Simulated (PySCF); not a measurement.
**resorcinol (C₆H₆O₂): NMR shifts and electronic excitations in gas and solvents**

Aim: compute the NMR shifts and electronic excitations of resorcinol (C₆H₆O₂) (`Oc1cccc(O)c1`), and see what a dielectric continuum does where one was used.

Programs: PySCF 2.14.0, with density-fitted response routines of our own. Each step states its level of theory. These are calculated values for one molecule, in the gas phase or a continuum, unless marked as measured. Atoms are numbered from 0 throughout.

**Experimental background.**

Muller, Mokrushina, Arlt, J. Chem. Eng. Data 57 (2012) 1231, supporting information reports: dipole moment (phase not stated) 2.09 D.

How close the calculation comes is told below.

### Step 1. The molecule as given

14 atoms, charge 0, multiplicity 1; geometry from: GFN2-xTB. The atoms were then displaced at random by about 0.01 Å, so the start is not that level's minimum.

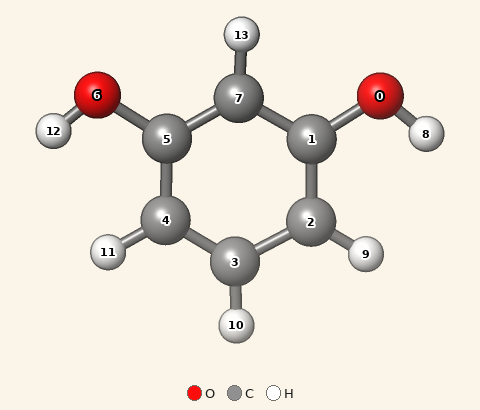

The starting geometry (oxygen red, carbon grey, hydrogen white), atoms numbered; sticks join atoms by distance.

### Step 2. Relaxing the molecule at PBE0-D3(BJ)/def2-SVP

What the job is given:

```
{"job": {"xc": "PBE0", "basis": "def2-SVP", "d3": "d3bj", "grid": 1, "shake": 0.01, "kind": "geom"}, "charge": 0, "multiplicity": 1}
O     -2.221420    -1.469580    -0.221010
C     -1.156710    -0.644860    -0.113380
C     -1.281820     0.742160    -0.044780
C     -0.087630     1.518600     0.076250
C      1.125490     0.919750     0.111790
C      1.234860    -0.453520     0.045320
O      2.453190    -1.089110     0.086930
C      0.114530    -1.235940    -0.075200
H     -3.044480    -0.900730    -0.222380
H     -2.239580     1.208430    -0.058190
H     -0.215580     2.588240     0.147060
H      2.023140     1.536250     0.219690
H      3.120980    -0.424400     0.162330
H      0.167870    -2.310380    -0.122180
```

Started as:

```console
OMP_NUM_THREADS=1 python probes_run.py task.json out
```

This one command runs all jobs of the session in turn.

Standard output:

```text
step   0  E = -381.99189551  max force = 0.057320
step   1  E = -381.99661614  max force = 0.006226
step   2  E = -381.99743502  max force = 0.006358
step   3  E = -381.99773011  max force = 0.007762
step   4  E = -381.99817720  max force = 0.002527
step   5  E = -381.99810734  max force = 0.004653
step   6  E = -381.99824740  max force = 0.000545
step   7  E = -381.99825130  max force = 0.000681
step   8  E = -381.99825303  max force = 0.000165
optimisation converged
```

It took 2.6 min on 1 thread of AMD EPYC, shared host; peak memory 0.62 GiB.

Relaxation path: (the energy doesn't fall at every step)

| step | energy from step 0 (eV) | largest force component (eV/Å) |
| --- | --- | --- |
| 0 | 0.0000 | 2.9475 |
| 1 | -0.1285 | 0.3202 |
| 2 | -0.1507 | 0.3269 |
| 3 | -0.1588 | 0.3991 |
| 4 | -0.1709 | 0.1299 |
| 5 | -0.1690 | 0.2393 |
| 6 | -0.1728 | 0.0280 |
| 7 | -0.1729 | 0.0350 |
| 8 | -0.1730 | 0.0085 |

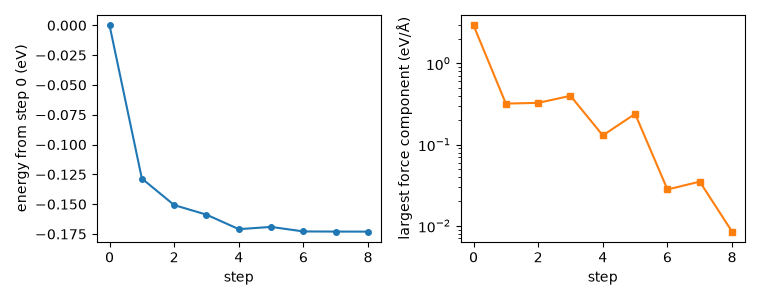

Energy and largest force along the relaxation.

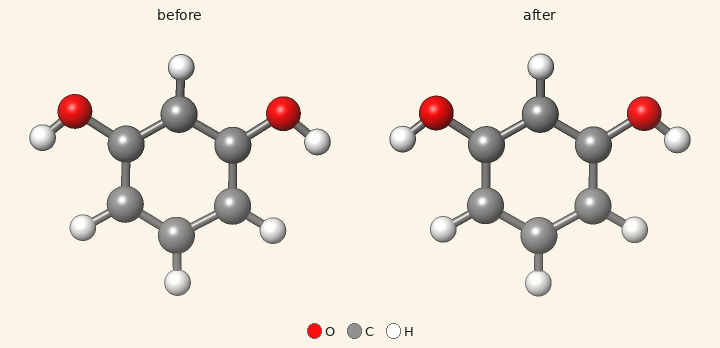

Before and after, at one scale.

Distances of close pairs at the start and the end, largest changes first:

| bond | before (Å) | after (Å) | change (Å) |
| --- | --- | --- | --- |
| C3–C4 | 1.353 | 1.392 | +0.038 |
| C2–C3 | 1.430 | 1.392 | -0.038 |
| O0–H8 | 1.001 | 0.963 | -0.038 |
| C2–H9 | 1.065 | 1.094 | +0.028 |
| C5–O6 | 1.375 | 1.349 | -0.026 |
| C5–C7 | 1.372 | 1.395 | +0.023 |
| C4–C5 | 1.379 | 1.401 | +0.022 |
| O6–H12 | 0.945 | 0.963 | +0.018 |

The next job starts from the end point, and lists it.

| at the end point | value |
| --- | --- |
| point group (found at 0.08 Å tolerance) | C2v |
| rotational constants (GHz, main isotopes) | 3.785, 1.838, 1.237 |
| dipole moment (D) | 2.13 |

### Step 3. Shielding tensors: PBE0/pcSseg-1 in acetonitrile

What the job is given:

```
{"job": {"kind": "nmr", "xc": "PBE0", "basis": "pcSseg-1", "solvent": "acetonitrile", "pop": true}, "charge": 0, "multiplicity": 1}
O     -2.218557    -1.457486    -0.305606
C     -1.149890    -0.648469    -0.154928
C     -1.270637     0.746737    -0.110656
C     -0.126141     1.522306     0.047190
C      1.130663     0.935984     0.162431
C      1.240282    -0.459984     0.116693
O      2.428052    -1.090881     0.221245
C      0.102745    -1.251744    -0.041209
H     -3.014476    -0.918854    -0.362278
H     -2.254270     1.216173    -0.200388
H     -0.215789     2.610726     0.081346
H      2.024527     1.553768     0.286266
H      3.124096    -0.434225     0.327180
H      0.192602    -2.337839    -0.074766
```

With the program's defaults for keys left out, this is: GIAO PBE0/pcSseg-1 NMR shielding, non-relativistic, IEF-PCM acetonitrile.

Standard output:

```text
coarse grid: 12408 points
cycle   1  E = -382.0654392136  dE =  1.524e+00  |g| = 7.507e-01  |ddm| = 3.746e+00
cycle   2  E = -382.0091130148  dE =  5.633e-02  |g| = 9.634e-01  |ddm| = 1.286e+00
cycle   3  E = -382.1666082584  dE = -1.575e-01  |g| = 1.139e-01  |ddm| = 7.570e-01
cycle   4  E = -382.1692424750  dE = -2.634e-03  |g| = 3.232e-02  |ddm| = 1.076e-01
cycle   5  E = -382.1694727290  dE = -2.303e-04  |g| = 8.543e-03  |ddm| = 3.046e-02
cycle   6  E = -382.1694879094  dE = -1.518e-05  |g| = 2.687e-03  |ddm| = 8.346e-03
cycle   7  E = -382.1694895212  dE = -1.612e-06  |g| = 4.099e-04  |ddm| = 2.383e-03
final grid: 121896 points
cycle   8  E = -382.2355791712  dE = -2.700e-05  |g| = 1.057e-02  |ddm| = 3.660e-02
cycle   9  E = -382.2355535443  dE =  2.563e-05  |g| = 1.594e-02  |ddm| = 1.970e-02
cycle  10  E = -382.2356015067  dE = -4.796e-05  |g| = 1.008e-03  |ddm| = 1.188e-02
cycle  11  E = -382.2356017252  dE = -2.185e-07  |g| = 1.554e-04  |ddm| = 9.432e-04
cycle  12  E = -382.2356017299  dE = -4.723e-09  |g| = 5.562e-05  |ddm| = 1.595e-04
cycle  13  E = -382.2356017306  dE = -6.539e-10  |g| = 2.285e-05  |ddm| = 5.756e-05
converged SCF energy = -382.2356017306

GIAO shielding tensors (ppm)
atom      isotropic    diamagn.    paramagn.     s11        s22        s33       span
  0 O      212.799     389.958    -177.159    156.587    235.261    246.549     89.962
  1 C       20.317     254.135    -233.818    -69.906     11.221    119.635    189.541
  2 C       75.066     256.811    -181.745     -5.322     70.342    160.176    165.498
  3 C       47.716     255.209    -207.493    -61.475     30.936    173.685    235.160
  4 C       75.054     256.805    -181.751     -5.348     70.327    160.182    165.529
  5 C       20.310     254.133    -233.822    -69.931     11.239    119.623    189.554
  6 O      212.781     389.963    -177.182    156.565    235.168    246.609     90.043
  7 C       81.620     251.609    -169.988     17.369     70.426    157.067    139.698
  8 H       26.302      30.762      -4.460     18.091     24.788     36.027     17.936
  9 H       24.760      31.377      -6.618     21.254     25.785     27.240      5.985
 10 H       23.920      30.194      -6.274     20.776     24.798     26.188      5.412
 11 H       24.759      31.380      -6.621     21.252     25.785     27.240      5.988
 12 H       26.300      30.764      -4.464     18.090     24.784     36.024     17.934
 13 H       24.747      29.937      -5.190     20.906     25.173     28.163      7.257
```

Wall time 41 s (1 thread of AMD EPYC, shared host); peak memory 0.9 GiB.

Shifts follow as δ = σ(reference) − σ, with reference shieldings (ppm) from runs at the same level and on the same kind of geometry: ¹H TMS 31.24, ¹³C TMS 185.5, ¹⁷O H2O 343.0. The references are single molecules in the same continuum, so shifts against H2O, NH3, PH3, H3PO4 or CFCl3 are not on the usual liquid scales and can be off by tens of ppm. Atoms listed in one row are averaged.

| atoms | environment | σ (ppm) | δ (ppm) |
| --- | --- | --- | --- |
| C1, C5 | aromatic carbon bearing oxygen | 20.3 | 165.2 |
| C3 | aromatic CH | 47.7 | 137.8 |
| C2, C4 | aromatic CH | 75.1 | 110.4 |
| C7 | aromatic CH | 81.6 | 103.8 |
| H10 | hydrogen on an aromatic CH | 23.92 | 7.32 |
| H13 | hydrogen on an aromatic CH | 24.75 | 6.49 |
| H9, H11 | hydrogen on an aromatic CH | 24.76 | 6.48 |
| H8, H12 | hydrogen on a phenol-type oxygen | 26.30 | 4.94 |
| O0, O6 | phenol-type oxygen | 212.8 | 130.2 |

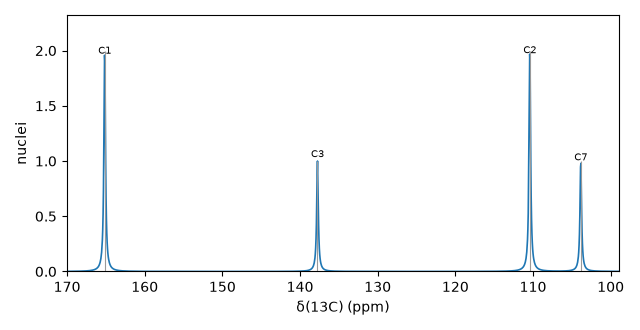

¹³C lines at the computed shifts, without couplings. Lines are broadened to a width of 0.25 ppm (Lorentzian).

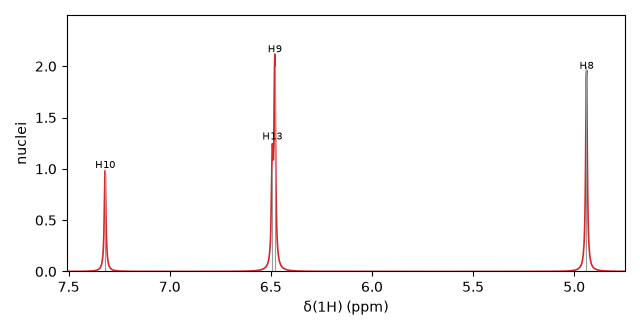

¹H lines at the computed shifts, without couplings. Lines are broadened to a width of 0.01 ppm (Lorentzian).

Charges from the same density, by scheme (e):

| atoms | Mulliken | IAO | Hirshfeld | ESP fit |
| --- | --- | --- | --- | --- |
| O0, O6 | -0.40 | -0.49 | -0.19 | -0.63 |
| C1, C5 | 0.16 | 0.22 | 0.07 | 0.52 |
| C2, C4 | -0.15 | -0.25 | -0.10 | -0.55 |
| C3 | -0.10 | -0.14 | -0.05 | 0.05 |
| C7 | -0.15 | -0.26 | -0.11 | -0.54 |

Mulliken charges:

O0 -0.40; C1 0.16; C2 -0.15; C3 -0.10; C4 -0.15; C5 0.16; O6 -0.40; C7 -0.15; H8 0.27; H9 0.12; H10 0.12; H11 0.12; H12 0.27; H13 0.12

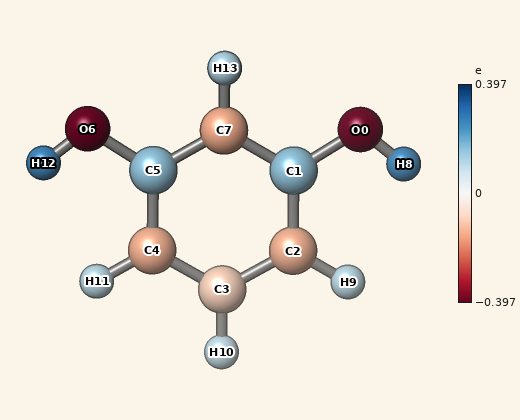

Mulliken charges, as colours on the atoms.

Mayer bond orders: O0–C1 1.07, C1–C2 1.36, C2–C3 1.44, C3–C4 1.44, C4–C5 1.36, C5–O6 1.07, C5–C7 1.39, C7–C1 1.39.

Ring of atoms C1, C2, C3, C4, C5, C7: NICS(0) -9.7, NICS(1) -10.3, NICS(1)zz -24.0 ppm (means of both faces).

### Step 4. Shielding tensors: PBE0/pcSseg-1 in chloroform

The job, as its differences from that of step 3:

```diff
@@ -1,2 +1,2 @@
-{"job": {"kind": "nmr", "xc": "PBE0", "basis": "pcSseg-1", "solvent": "acetonitrile", "pop": true}, "charge": 0, "multiplicity": 1}
+{"job": {"kind": "nmr", "xc": "PBE0", "basis": "pcSseg-1", "solvent": "chloroform", "pop": false}, "charge": 0, "multiplicity": 1}
 O     -2.218557    -1.457486    -0.305606
```

Level: GIAO PBE0/pcSseg-1 NMR shielding, non-relativistic, IEF-PCM chloroform.

Standard output:

```text
coarse grid: 12408 points
cycle   1  E = -382.0585795268  dE =  1.531e+00  |g| = 7.563e-01  |ddm| = 3.747e+00
cycle   2  E = -382.0008295952  dE =  5.775e-02  |g| = 9.730e-01  |ddm| = 1.326e+00
cycle   3  E = -382.1617452362  dE = -1.609e-01  |g| = 1.168e-01  |ddm| = 7.798e-01
cycle   4  E = -382.1645141730  dE = -2.769e-03  |g| = 3.306e-02  |ddm| = 1.126e-01
cycle   5  E = -382.1647556669  dE = -2.415e-04  |g| = 8.571e-03  |ddm| = 3.201e-02
cycle   6  E = -382.1647707141  dE = -1.505e-05  |g| = 2.882e-03  |ddm| = 8.713e-03
cycle   7  E = -382.1647725770  dE = -1.863e-06  |g| = 5.284e-04  |ddm| = 2.709e-03
final grid: 121896 points
cycle   8  E = -382.2309027724  dE = -2.673e-05  |g| = 1.062e-02  |ddm| = 3.635e-02
cycle   9  E = -382.2308759895  dE =  2.678e-05  |g| = 1.613e-02  |ddm| = 2.014e-02
cycle  10  E = -382.2309253266  dE = -4.934e-05  |g| = 1.016e-03  |ddm| = 1.221e-02
cycle  11  E = -382.2309255473  dE = -2.206e-07  |g| = 1.661e-04  |ddm| = 9.783e-04
cycle  12  E = -382.2309255525  dE = -5.236e-09  |g| = 6.420e-05  |ddm| = 1.789e-04
cycle  13  E = -382.2309255534  dE = -9.131e-10  |g| = 2.624e-05  |ddm| = 7.167e-05
converged SCF energy = -382.2309255534

GIAO shielding tensors (ppm)
atom      isotropic    diamagn.    paramagn.     s11        s22        s33       span
  0 O      211.544     389.293    -177.748    156.895    231.918    245.820     88.926
  1 C       20.262     254.292    -234.030    -70.037     11.111    119.711    189.747
  2 C       75.504     257.075    -181.571     -4.893     72.500    158.904    163.797
  3 C       48.250     254.879    -206.629    -60.669     32.159    173.259    233.929
  4 C       75.493     257.072    -181.579     -4.918     72.486    158.910    163.828
  5 C       20.254     254.288    -234.034    -70.061     11.123    119.699    189.760
  6 O      211.516     389.296    -177.780    156.857    231.825    245.865     89.008
  7 C       80.837     251.455    -170.618     16.477     68.801    157.234    140.757
  8 H       26.640      30.930      -4.290     18.541     25.231     36.150     17.609
  9 H       24.921      31.520      -6.599     21.487     25.874     27.403      5.916
 10 H       24.022      30.165      -6.144     20.870     24.896     26.298      5.428
 11 H       24.921      31.522      -6.602     21.485     25.874     27.403      5.919
 12 H       26.638      30.932      -4.294     18.541     25.227     36.147     17.606
 13 H       24.723      29.899      -5.176     20.866     25.141     28.162      7.296
```

Run time: 35 s. Hardware: 1 thread of AMD EPYC, shared host; peak memory 0.91 GiB.

This run: δ C1 164.9, C3 136.9, C2 109.7, C7 104.3, H10 7.23, H13 6.52 ppm (means over like atoms).

[end of part 1 of 2]
